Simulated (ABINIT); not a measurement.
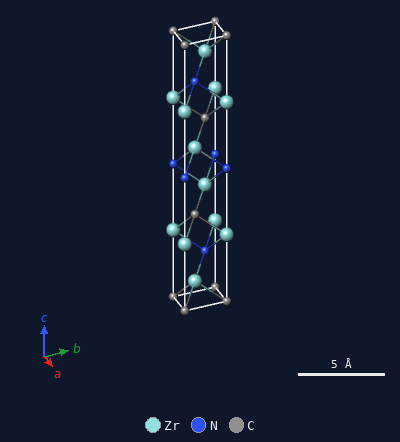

Figure 1. The input geometry (ball-and-stick view of the cell 3 times as large as that of the calculation, set on its symmetry axes, seen slightly off an axis). Near neighbours in the crystal (not all of them lie inside the picture): Zr has 3 C at 2.32 Å and 3 N at 2.34 Å; N has 6 Zr at 2.34 Å; C has 6 Zr at 2.32 Å.

**Band-structure run of Zr$_{2}$CN (part 1 of 3)**

- system: Zr$_{2}$CN (R-3m, 4 atoms in the cell)
- method: Kohn-Sham DFT of a periodic cell, TB-mBJ, JTH PAW LDA v2.0, no spin polarisation (ABINIT 10.8.3)

The structure derives from a Materials Project entry.

## What the program printed
```
.Version 10.8.3 of ABINIT
 DATASET    1 : space group R-3 m (#166); Bravais hR (rhombohedral)
================================================================================
 Values of the parameters that define the memory need for DATASET  1.
     intxc =       0    ionmov =       0      iscf =       7    lmnmax =      18
     lnmax =       6     mgfft =      54  mpssoang =       3    mqgrid =    3001
     natom =       4  nloc_mem =       2    nspden =       1   nspinor =       1
    nsppol =       1      nsym =      12    n1xccc =       1    ntypat =       3
    occopt =       3   xclevel =       2
       mpw =        2824          nfft =      157464          nkpt =          32
Pmy_natom=         1
 PAW method is used; the additional fine FFT grid is defined by:
   mgfftf=        72    nfftf =    373248
================================================================================
================================================================================

 DATASET    2 : space group R-3 m (#166); Bravais hR (rhombohedral)
================================================================================
 Values of the parameters that define the memory need for DATASET  2.
     intxc =       0    ionmov =       0      iscf =      -2    lmnmax =      18
     lnmax =       6     mgfft =      54  mpssoang =       3    mqgrid =    3001
     natom =       4  nloc_mem =       2    nspden =       1   nspinor =       1
    nsppol =       1      nsym =      12    n1xccc =       1    ntypat =       3
    occopt =       3   xclevel =       2
       mpw =        2819          nfft =      157464          nkpt =          14
Pmy_natom=         1
 PAW method is used; the additional fine FFT grid is defined by:
   mgfftf=        72    nfftf =    373248
================================================================================
================================================================================

--------------------------------------------------------------------------------
------------- Echo of variables that govern the present computation ------------
--------------------------------------------------------------------------------
 -outvars: echo values of preprocessed input variables --------
            acell      1.0000000000E+00  1.0000000000E+00  1.0000000000E+00 Bohr
              amu      9.12240000E+01  1.40067400E+01  1.20110000E+01
           diemix      3.00000000E-01
             ecut      3.10000000E+01 Hartree
           enunit           1
           getden1          0
           getden2          1
          getkden1          0
          getkden2          1
             iscf1          7
             iscf2         -2
              ixc     -208012
           jdtset        1    2
           kptopt1          1
           kptopt2         -2
         kptrlatt        6    0    0      0    6    0      0    0    6
          kptrlen1     3.73028036E+01
          kptrlen2     3.00000000E+01
            natom           4
            nband1         21
            nband2         27
           nbdbuf1          0
           nbdbuf2          4
           ndtset           2
           ndivsm1          0
           ndivsm2          5
            ngfft          54      54      54
          ngfftdg          72      72      72
             nkpt1         32
             nkpt2         14
            nstep         100
             nsym          12
           ntypat           3
           occopt           3
        optforces           0
        optstress           0
        pawecutdg      5.30000000E+01 Hartree
         pawxcdev           0
        prtebands           0
           prteig1          0
           prteig2          1
          prtkden           1
            prtwf           0
            rprim      3.1085669679E+00  1.7947319757E+00  1.0152777141E+01
                      -3.1085669679E+00  1.7947319757E+00  1.0152777141E+01
                       0.0000000000E+00 -3.5894639513E+00  1.0152777141E+01
           shiftk1     0.00000000E+00  0.00000000E+00  0.00000000E+00
           shiftk2     5.00000000E-01  5.00000000E-01  5.00000000E-01
          spgroup         166
           tolvrs1     1.00000000E-07
           tolvrs2     0.00000000E+00
           tolwfr1     0.00000000E+00
           tolwfr2     1.00000000E-11
           tsmear      1.83746611E-03 Hartree
            typat      1  1  2  3
          usekden           1
           useylm           1
           xangst      7.7499797914E-18  1.3278784762E-11  4.0444974832E+00
                       1.0975096486E-16  3.9638612287E-11  1.2073357378E+01
                       0.0000000000E+00  2.6458862716E-11  8.0589274304E+00
                       0.0000000000E+00  0.0000000000E+00  0.0000000000E+00
            xcart      1.4645339287E-17  2.5093266486E-11  7.6429925601E+00
                       2.0739926564E-16  7.4906121233E-11  2.2815338864E+01
                       0.0000000000E+00  5.0000004137E-11  1.5229165712E+01
                       0.0000000000E+00  0.0000000000E+00  0.0000000000E+00
             xred      2.5093274000E-01  2.5093274000E-01  2.5093274000E-01
                       7.4906726000E-01  7.4906726000E-01  7.4906726000E-01
                       5.0000000000E-01  5.0000000000E-01  5.0000000000E-01
                       0.0000000000E+00  0.0000000000E+00  0.0000000000E+00
            znucl       40.00000    7.00000    6.00000

================================================================================

 chkinp: Checking input parameters for consistency, jdtset=   1.

 chkinp: Checking input parameters for consistency, jdtset=   2.

================================================================================
== DATASET  1 ==================================================================

--- !DatasetInfo
iteration_state: {dtset: 1, }
dimensions: {natom: 4, nkpt: 32, mband: 21, nsppol: 1, nspinor: 1, nspden: 1, mpw: 2824, }
cutoff_energies: {ecut:  31.0, pawecutdg:  53.0, }
electrons: {nelect:   3.30000000E+01, charge:   0.00000000E+00, occopt:   3.00000000E+00, tsmear:   1.83746611E-03, }
meta: {optdriver: 0, ionmov: 0, optcell: 0, iscf: 7, paral_kgb: 0, }
...

 Real(R)+Recip(G) space primitive vectors, cartesian coordinates (Bohr,Bohr^-1):
 R(1)=  3.1085670  1.7947320 10.1527771  G(1)=  0.1608458  0.0928644  0.0328317
 R(2)= -3.1085670  1.7947320 10.1527771  G(2)= -0.1608458  0.0928644  0.0328317
 R(3)=  0.0000000 -3.5894640 10.1527771  G(3)=  0.0000000 -0.1857288  0.0328317
 Unit cell volume ucvol=  3.3985678E+02 bohr^3
 Angles (23,13,12)=  3.35565840E+01  3.35565840E+01  3.35565840E+01 degrees

 Coarse grid specifications (used for wave-functions):

 getcut: wavevector=  0.0000  0.0000  0.0000  ngfft=  54  54  54
         ecut(hartree)=     31.000   => boxcut(ratio)=   2.00227

 Fine grid specifications (used for densities):

 getcut: wavevector=  0.0000  0.0000  0.0000  ngfft=  72  72  72
         ecut(hartree)=     53.000   => boxcut(ratio)=   2.04018

--- Pseudopotential description ------------------------------------------------
- pspini: atom type   1  psp file is ./Zr.LDA_PW-JTH.xml
 Pseudopotential format is: paw10
 basis_size (lnmax)=  6 (lmn_size= 18), orbitals=   0   0   1   1   2   2
 Spheres core radius: rc_sph= 2.22030268
 Shapefunction is BESSEL type: shapef(r,l)=aa(1,l)*jl(q(1,l)*r)+aa(2,l)*jl(q(2,l)*r)
 Radius for shape functions =  2.22030268
 Compensation charge density is not taken into account in XC energy/potential

- pspini: atom type   2  psp file is ./N.LDA_PW-JTH.xml
 Pseudopotential format is: paw10
 basis_size (lnmax)=  4 (lmn_size=  8), orbitals=   0   0   1   1
 Spheres core radius: rc_sph= 1.20497474
 Shapefunction is SIN type: shapef(r)=[sin(pi*r/rshp)/(pi*r/rshp)]**2
 Radius for shape functions =  1.00243812
 Compensation charge density is not taken into account in XC energy/potential

- pspini: atom type   3  psp file is ./C.LDA_PW-JTH.xml
 Pseudopotential format is: paw10
 basis_size (lnmax)=  4 (lmn_size=  8), orbitals=   0   0   1   1
 Spheres core radius: rc_sph= 1.50736703
 Shapefunction is SIN type: shapef(r)=[sin(pi*r/rshp)/(pi*r/rshp)]**2
 Radius for shape functions =  1.30052589
 Compensation charge density is not taken into account in XC energy/potential

   1.26562736E+03                                ecore*ucvol(ha*bohr**3)
--------------------------------------------------------------------------------

================================================================================

--- !BeginCycle
iteration_state: {dtset: 1, }
solver: {iscf: 7, nstep: 100, nline: 4, wfoptalg: 10, }
tolerances: {tolvrs: 1.00E-07, }
...

     iter   Etot(hartree)      deltaE(h)  residm     vres2
 ETOT  1  -92.035426027956    -9.204E+01 6.421E-01 1.288E+04
 ETOT  2  -92.326560612567    -2.911E-01 1.678E-02 3.841E+03
 ETOT  3  -92.132656712629     1.939E-01 6.063E-03 7.843E+02
 ETOT  4  -91.963123763764     1.695E-01 2.368E-03 2.368E+02
 ETOT  5  -91.967468857254    -4.345E-03 4.306E-03 2.557E+01
 ETOT  6  -92.003021942982    -3.555E-02 9.732E-04 3.670E+01
 ETOT  7  -92.006495572223    -3.474E-03 3.630E-03 3.320E+00
 ETOT  8  -92.006379334758     1.162E-04 7.543E-04 2.081E+00
 ETOT  9  -92.005286568494     1.093E-03 1.608E-03 7.488E-01
 ETOT 10  -92.005562439263    -2.759E-04 1.637E-04 4.242E-01
 ETOT 11  -92.005096962749     4.655E-04 5.239E-04 1.700E-01
 ETOT 12  -92.005191306264    -9.434E-05 1.972E-04 8.332E-02
 ETOT 13  -92.005299818116    -1.085E-04 6.581E-04 3.992E-02
 ETOT 14  -92.005335494089    -3.568E-05 2.089E-04 2.055E-02
 ETOT 15  -92.005331098444     4.396E-06 5.873E-04 9.677E-03
 ETOT 16  -92.005253617242     7.748E-05 1.596E-04 4.989E-03
 ETOT 17  -92.005233463648     2.015E-05 3.968E-04 2.309E-03
 ETOT 18  -92.005228411852     5.052E-06 9.628E-05 1.130E-03
 ETOT 19  -92.005231016190    -2.604E-06 2.235E-04 5.510E-04
 ETOT 20  -92.005233979690    -2.964E-06 5.081E-05 2.700E-04
 ETOT 21  -92.005233916410     6.328E-08 1.144E-04 1.328E-04
 ETOT 22  -92.005237863262    -3.947E-06 3.604E-05 6.475E-05
 ETOT 23  -92.005238081506    -2.182E-07 5.590E-05 3.175E-05
 ETOT 24  -92.005238465545    -3.840E-07 3.457E-05 1.561E-05
 ETOT 25  -92.005237691615     7.739E-07 2.674E-05 7.642E-06
 ETOT 26  -92.005237442894     2.487E-07 3.610E-05 3.743E-06
 ETOT 27  -92.005237329223     1.137E-07 1.877E-05 1.829E-06
 ETOT 28  -92.005237283670     4.555E-08 3.688E-05 8.962E-07
 ETOT 29  -92.005237291237    -7.567E-09 1.413E-05 4.393E-07
 ETOT 30  -92.005237286008     5.229E-09 3.685E-05 2.155E-07
 ETOT 31  -92.005237297296    -1.129E-08 1.392E-05 1.056E-07
 ETOT 32  -92.005237273352     2.394E-08 3.601E-05 5.170E-08

 At SCF step   32       vres2   =  5.17E-08 < tolvrs=  1.00E-07 =>converged.

Result for kinetic energy density :

--------------------------------------------------------------------------------
 Total kinetic energy density [Ha/Bohr^3]
)     Maximum=    2.2870E+00  at reduced coord.    0.5000    0.5000    0.5000
)     Minimum=    5.4304E-03  at reduced coord.    0.1250    0.1250    0.1250
   Integrated=    3.3390E+01
--------------------------------------------------------------------------------

--- !ResultsGS
iteration_state: {dtset: 1, }
comment   : Summary of ground state results
lattice_vectors:
- [  3.1085670,   1.7947320,  10.1527771, ]
- [ -3.1085670,   1.7947320,  10.1527771, ]
- [  0.0000000,  -3.5894640,  10.1527771, ]
lattice_lengths: [  10.76862,   10.76862,   10.76862, ]
lattice_angles: [ 33.557,  33.557,  33.557, ] # degrees, (23, 13, 12)
lattice_volume:   3.3985678E+02
convergence: {deltae:  2.394E-08, res2:  5.170E-08, residm:  3.601E-05, diffor:  0.000E+00, }
etotal    :  -9.20052373E+01
entropy   :   0.00000000E+00
fermie    :   4.83998225E-01
cartesian_stress_tensor: null
pressure_GPa: null
xred      :
- [  2.5093E-01,   2.5093E-01,   2.5093E-01, Zr]
- [  7.4907E-01,   7.4907E-01,   7.4907E-01, Zr]
- [  5.0000E-01,   5.0000E-01,   5.0000E-01,  N]
- [  0.0000E+00,   0.0000E+00,   0.0000E+00,  C]
cartesian_forces: null
force_length_stats: {min: null, max: null, mean: null, }
...

 Integrated electronic density in atomic spheres:
 ------------------------------------------------
 Atom  Sphere_radius  Integrated_density
    1        2.22030          9.04101481
    2        2.22030          9.04101481
    3        1.20497          2.50350794
    4        1.50737          2.41687280

================================================================================

 ----iterations are completed or convergence reached----

 Mean square residual over all n,k,spin=   94.227E-09; max=  36.011E-06
 reduced coordinates (array xred) for    4 atoms
       0.250932740000      0.250932740000      0.250932740000
       0.749067260000      0.749067260000      0.749067260000
       0.500000000000      0.500000000000      0.500000000000
       0.000000000000      0.000000000000      0.000000000000
 rms dE/dt=  0.0000E+00; max dE/dt=  0.0000E+00; dE/dt below (all hartree)
    1       0.000000000000      0.000000000000      0.000000000000
    2       0.000000000000      0.000000000000      0.000000000000
    3       0.000000000000      0.000000000000      0.000000000000
    4       0.000000000000      0.000000000000      0.000000000000

 cartesian coordinates (angstrom) at end:
    1      0.00000000000000     0.00000000001328     4.04449748316364
    2      0.00000000000000     0.00000000003964    12.07335737771917
    3      0.00000000000000     0.00000000002646     8.05892743044141
    4      0.00000000000000     0.00000000000000     0.00000000000000
 length scales=  1.000000000000  1.000000000000  1.000000000000 bohr
              =  0.529177210544  0.529177210544  0.529177210544 angstroms
 Fermi (or HOMO) energy (eV) =  13.17026   Average Vxc (eV)= -11.63701
 Eigenvalues (   eV  ) for nkpt=  32  k points:
 kpt#   1, nband= 21, wtk=  0.00463, kpt=  0.0000  0.0000  0.0000 (reduced coord)
 -36.28895  -36.17801  -14.86560  -14.00870  -14.00870  -13.93635  -13.93176  -13.93176
  -2.55747    2.38638    6.57748    8.35031    8.35031   11.85338   12.06308   12.06308
  13.43759   13.43759   13.43963   14.96594   14.96594
 prteigrs : prtvol=0 or 1, do not print more k-points.

--- !EnergyTerms
iteration_state     : {dtset: 1, }
comment             : Components of total free energy in Hartree
kinetic             :  3.33901863842833E+01
hartree             :  1.43768111212115E+01
xc                  : -2.06905827460931E+00
Ewald energy        : -9.91228115959973E+01
psp_core            :  3.72400214472009E+00
local_psp           : -6.86297630949663E+01
PAW spherical_terms :  2.63258378365573E+01
internal            : -9.20047954788007E+01
'-kT*entropy'       : -4.41794551348012E-04
total_energy        : -9.20052372733520E+01
total_energy_eV     : -2.50359004809831E+03
...

--- !EnergyTermsDC
iteration_state     : {dtset: 1, }
comment             : '"Double-counting" decomposition of free energy'
band_energy         : -7.11200079449955E+00
Ewald energy        : -9.91228115959973E+01
psp_core            :  3.72400214472009E+00
xc_dc               :  2.66772294319805E+00
PAW spherical_terms :  7.83829188636684E+00
internal            : -9.20047954162119E+01
'-kT*entropy'       : -4.41794551348012E-04
total_energy_dc     : -9.20052372107632E+01
total_energy_dc_eV  : -2.50359004639518E+03
...

--- !EnergyTermsWithPAWCore
iteration_state     : {dtset: 1, }
comment             : 'Components of total free energy, including PAW core contributions'
Total energy        : -7.05834554914775E+03
Total energy DC     : -7.05834554908516E+03
Total energy (eV)   : -1.92067366995460E+05
Total energy DC (eV): -1.92067366993757E+05
...

================================================================================
== DATASET  2 ==================================================================

--- !DatasetInfo
iteration_state: {dtset: 2, }
dimensions: {natom: 4, nkpt: 14, mband: 27, nsppol: 1, nspinor: 1, nspden: 1, mpw: 2819, }
cutoff_energies: {ecut:  31.0, pawecutdg:  53.0, }
electrons: {nelect:   3.30000000E+01, charge:   0.00000000E+00, occopt:   3.00000000E+00, tsmear:   1.83746611E-03, }
meta: {optdriver: 0, ionmov: 0, optcell: 0, iscf: -2, paral_kgb: 0, }
...

 mkfilename : getden/=0, take file _DEN from output of DATASET   1.

 mkfilename : getkden/=0, take file _KDEN from output of DATASET   1.

 Real(R)+Recip(G) space primitive vectors, cartesian coordinates (Bohr,Bohr^-1):
 R(1)=  3.1085670  1.7947320 10.1527771  G(1)=  0.1608458  0.0928644  0.0328317
 R(2)= -3.1085670  1.7947320 10.1527771  G(2)= -0.1608458  0.0928644  0.0328317
 R(3)=  0.0000000 -3.5894640 10.1527771  G(3)=  0.0000000 -0.1857288  0.0328317
 Unit cell volume ucvol=  3.3985678E+02 bohr^3
 Angles (23,13,12)=  3.35565840E+01  3.35565840E+01  3.35565840E+01 degrees

 Coarse grid specifications (used for wave-functions):

 getcut: wavevector=  0.0000  0.0000  0.0000  ngfft=  54  54  54
         ecut(hartree)=     31.000   => boxcut(ratio)=   2.00227

 Fine grid specifications (used for densities):

 getcut: wavevector=  0.0000  0.0000  0.0000  ngfft=  72  72  72
         ecut(hartree)=     53.000   => boxcut(ratio)=   2.04018
--------------------------------------------------------------------------------
```

The TB-mBJ band structure behind this (4 atoms in its input) took 6.7 min (wall time) on 4 MPI ranks of Intel Xeon 6975P-C (Granite Rapids). Launch command: `mpirun --bind-to none -np 4 abinit run.abi > log 2>&1`. The host was shared, so the time is rough.
